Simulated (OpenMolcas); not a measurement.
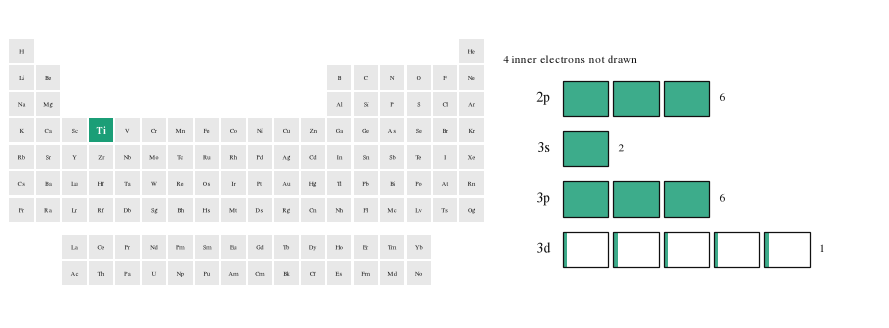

Left, the place of titanium in the periodic table; right, the outer shells of the leading configuration of the lowest level: a box for each of the 2l + 1 orbitals, shaded by the share of the shell that is filled, with the electron count at the right.

## Run report: Ti³⁺, multiconfigurational calculation

Ti³⁺, among 2 point charges of −3 e at 1.86 Å, linear (D∞h), whose field is part of the energies. Computed at this level: state-averaged CASSCF, active space 1 electron in the shell 3d, basis ANO-RCC-VDZP, DKH2 scalar Hamiltonian, spin-orbit coupling by RASSI with atomic mean-field integrals (OpenMolcas).

Input file:
```
&GATEWAY
Coord
1

Ti 0.0 0.0 0.0
Basis=ANO-RCC-VDZP
Group=XYZ
NoMove
AngMom=0.0 0.0 0.0
AMFI
XField
1 Angstrom 0
0.000000 0.000000 1.860000 -3.000000
&SEWARD
&RASSCF
FileOrb=start.orb
Symmetry=1
Spin=2
nActEl=1 0 0
Inactive=3 6
Ras2=5 0
CIRoot=5 5 1
SDav=5
CIMx=300
Iter=120 100
PrWF=0.3
OrbListing=Nothing
MaxOrb=0
>>> COPY $Project.JobIph JOB001
&RASSI
NrOfJobIphs=1 5
1 2 3 4 5
IphNames
JOB001
EJob
SpinOrbit
DIPRint=1.0
SOCoupling=1000.0
Subsets=2
Property=9
'ANGMOM' 1 'ANGMOM' 2 'ANGMOM' 3 'MLTPL  1' 1 'MLTPL  1' 2 'MLTPL  1' 3
'AMFI' 1 'AMFI' 2 'AMFI' 3
SOProperty=3
'ANGMOM' 1 'ANGMOM' 2 'ANGMOM' 3
```

The file start.orb holds starting orbitals from an earlier step. A driver script formed the levels outside the program, from RASSI's spin-orbit matrix and the active-space energies, averaged over the components of each term or state.

Run as:
```bash
OMP_NUM_THREADS=1 MOLCAS_MEM=1689 MOLCAS_PROJECT=a pymolcas a.inp > a.log  # once for each step of the input, in one work folder
```

The program's output (extracts):
```
--- SEWARD ---
Basis set label: TI.ANO-RCC...5S4P2D1F.

      Electronic valence basis set:
      ------------------
      Associated Effective Charge  22.000000 au
      Associated Actual Charge     22.000000 au
      Nuclear Model: Point charge

      Shell  nPrim  nBasis  Cartesian Spherical Contaminant
         s      21       5        X
         p      15       4        X
         d      10       2                 X
         f       6       1                 X
                  Relativistic Douglas-Kroll-Hess integrals:
                    - DKH order of Hamiltonian: 2
                    - DKH order of Properties : 0
                  Atomic mean-field integrals
--- RASSCF ---
Wave function specifications:
      -----------------------------

      Number of closed shell electrons          18
      Number of electrons in active shells       1
      Max number of holes in RAS1 space          0
      Max nr of electrons in RAS3 space          0
      Number of inactive orbitals                9
      Number of active orbitals                  5
      Number of secondary orbitals              20
      Spin quantum number                      0.5
      State symmetry                             1
Orbital specifications:
      -----------------------

      Symmetry species                           1   2
                                                ag  au
      Frozen orbitals                            0   0
      Inactive orbitals                          3   6
      Active orbitals                            5   0
      RAS1 orbitals                              0   0
      RAS2 orbitals                              5   0
      RAS3 orbitals                              0   0
      Secondary orbitals                         7  13
      Deleted orbitals                           0   0
      Number of basis functions                 15  19
      Number of CSFs                             5
      Number of root(s) required                 5
      Iter CI   SX   CI       RASSCF       Energy    max ROT     max BLB   max BLB  Level Ln srch  Step   QN
          iter iter root      energy       change     param      element    value   shift minimum  type update
 Nr of preliminary CI iterations:   1
        1   1    8    0  -856.12756294    0.00E+00  -2.14E-01*   6  12 2 -3.25E-01*  0.39   0.00    SX    NO
        2   1    8    0  -856.22963315   -1.02E-01* -1.50E-01*   5  11 2  5.34E-02*  0.39   0.00    SX    NO
        3   1    7    0  -856.23515720   -5.52E-03* -6.16E-02    6   9 2  1.33E-02*  0.33   0.00    SX    NO
        4   1    7    0  -856.23598633   -8.29E-04*  3.18E-02    6   9 2  4.16E-03*  0.31   0.00    SX    NO
        5   1    6    0  -856.23618116   -1.95E-04*  3.18E-02    6  12 2 -2.18E-03*  0.30   2.08    LS   YES
        6   1    6    0  -856.23625275   -7.16E-05* -4.48E-03    5  11 2 -2.27E-03*  0.29   1.08    QN   YES
        7   1    6    0  -856.23625772   -4.96E-06* -8.83E-04    5  11 2 -4.83E-04*  0.29   1.29    QN   YES
        8   1    5    0  -856.23625806   -3.47E-07*  5.69E-05    5   8 2  3.84E-05   0.29   1.01    QN   YES
        9   1    4    0  -856.23625806   -1.73E-09  -3.76E-06    6  12 2  1.59E-05   0.29   1.09    QN   YES
      Convergence after  9 iterations
       10   1    4    0  -856.23625807   -7.24E-11  -3.76E-06    6  12 2  7.88E-07   0.29   1.09    QN   YES
      Natural orbitals and occupation numbers for root  1
      sym 1:   0.000000  -0.000000   0.000000   0.000000   1.000000
      Natural orbitals and occupation numbers for root  2
      sym 1:   1.000000   0.000000   0.000000  -0.000000  -0.000000
      Natural orbitals and occupation numbers for root  3
      sym 1:   0.000000   0.000000   0.000000   1.000000  -0.000000
::    RASSCF root number  1 Total energy:   -856.29271232
::    RASSCF root number  2 Total energy:   -856.29271232
::    RASSCF root number  3 Total energy:   -856.20070850
::    RASSCF root number  4 Total energy:   -856.20070850
::    RASSCF root number  5 Total energy:   -856.19444869
--- RASSI ---
SPIN-FREE ENERGIES:
  (Shifted by EMIN (a.u.) =       -856.2927123197)

 SF State       Relative EMIN(au)   Rel lowest level(eV)    D:o, cm**(-1)      L_eff

     1             0.0000000000        0.0000000000              0.0000         2.0
     2             0.0000000000        0.0000000000              0.0000         2.0
     3             0.0920038195        2.5035514697          20192.5044         1.8
     4             0.0920038195        2.5035514697          20192.5044         1.8
     5             0.0982636344        2.6738897100          21566.3749         1.7
     Dipole printing threshold changed to   1.00000000E+00
Eigenvalues of complex Hamiltonian:
   -----------------------------------
  (Shifted by EMIN (a.u.) =       -856.2927123197)

 SO State       Relative EMIN(au)   Rel lowest level(eV)    D:o, cm**(-1)     J-value

     1            -0.0006125134        0.0000000000              0.0000         1.1
     2            -0.0006125134        0.0000000000              0.0000         1.1
     3             0.0006080079        0.0332120771            267.8735         1.2
     4             0.0006080079        0.0332120771            267.8735         1.2
     5             0.0915885151        2.5089177996          20235.7867         1.6
     6             0.0915885151        2.5089177996          20235.7867         1.6
     7             0.0923527697        2.5297142258          20403.5212         1.7
     8             0.0923527697        2.5297142258          20403.5212         1.7
     9             0.0983344943        2.6924852443          21716.3580         1.9
    10             0.0983344943        2.6924852443          21716.3580         1.9
Weights of the five most important spin-orbit-free states for each spin-orbit state.

 SO State  Total energy (au)           Spin-free states, spin, and weights
 -------------------------------------------------------------------------------------------------------
    1        -0.000613       2 0.5  0.5000    1 0.5  0.5000    3 0.5  0.0000    4 0.5  0.0000    5 0.5  0.0000
    2        -0.000613       2 0.5  0.5000    1 0.5  0.5000    3 0.5  0.0000    4 0.5  0.0000    5 0.5  0.0000
    3         0.000608       2 0.5  0.5000    1 0.5  0.5000    5 0.5  0.0000    4 0.5  0.0000    3 0.5  0.0000
    4         0.000608       2 0.5  0.5000    1 0.5  0.5000    5 0.5  0.0000    4 0.5  0.0000    3 0.5  0.0000
    5         0.091589       4 0.5  0.4947    3 0.5  0.4947    5 0.5  0.0105    2 0.5  0.0000    1 0.5  0.0000
    6         0.091589       4 0.5  0.4947    3 0.5  0.4947    5 0.5  0.0105    2 0.5  0.0000    1 0.5  0.0000
    7         0.092353       3 0.5  0.5000    4 0.5  0.5000    2 0.5  0.0000    1 0.5  0.0000    5 0.5  0.0000
    8         0.092353       3 0.5  0.5000    4 0.5  0.5000    2 0.5  0.0000    1 0.5  0.0000    5 0.5  0.0000
    9         0.098334       5 0.5  0.9895    3 0.5  0.0053    4 0.5  0.0053    2 0.5  0.0000    1 0.5  0.0000
   10         0.098334       5 0.5  0.9895    3 0.5  0.0053    4 0.5  0.0053    2 0.5  0.0000    1 0.5  0.0000
 -------------------------------------------------------------------------------------------------------
```

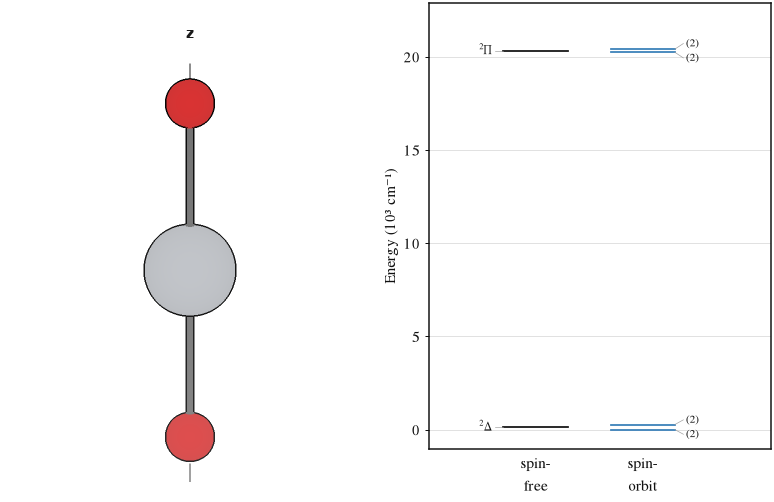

Ti³⁺ (3d) among 2 point charges of −3 e at 1.86 Å, arranged as: linear (D∞h), with its levels. Labels give the representation in O, Td, D4 or D3 as the site allows (double group for half-integer spin) where it could be assigned and, in brackets, the degeneracy; spin-free states, where drawn, share the zero of the spin-orbit levels. The ground level is a Kramers doublet, 100 % from states of spin multiplicity 2. Its principal g values are 0.00, 0.00 and 2.00, easy-axis. The next level lies at 268 cm⁻¹. The lowest spin-free state is ²Δ, from the free-ion D term; of the same spin there follows at 20,200 cm⁻¹ (²Π) above it.

Summary:

```tsv
quantity	value
outcome	converged
energy of the lowest spin-free term	−856.29271 hartree
energy of the lowest spin-orbit level	−856.29332 hartree
largest spread among components of a term	0.0 cm⁻¹
hardware	1 CPU thread, shared host
wall time	1.3 s
```

Notes:

Limits: point charges lack covalency, field too small at true ligand charges.
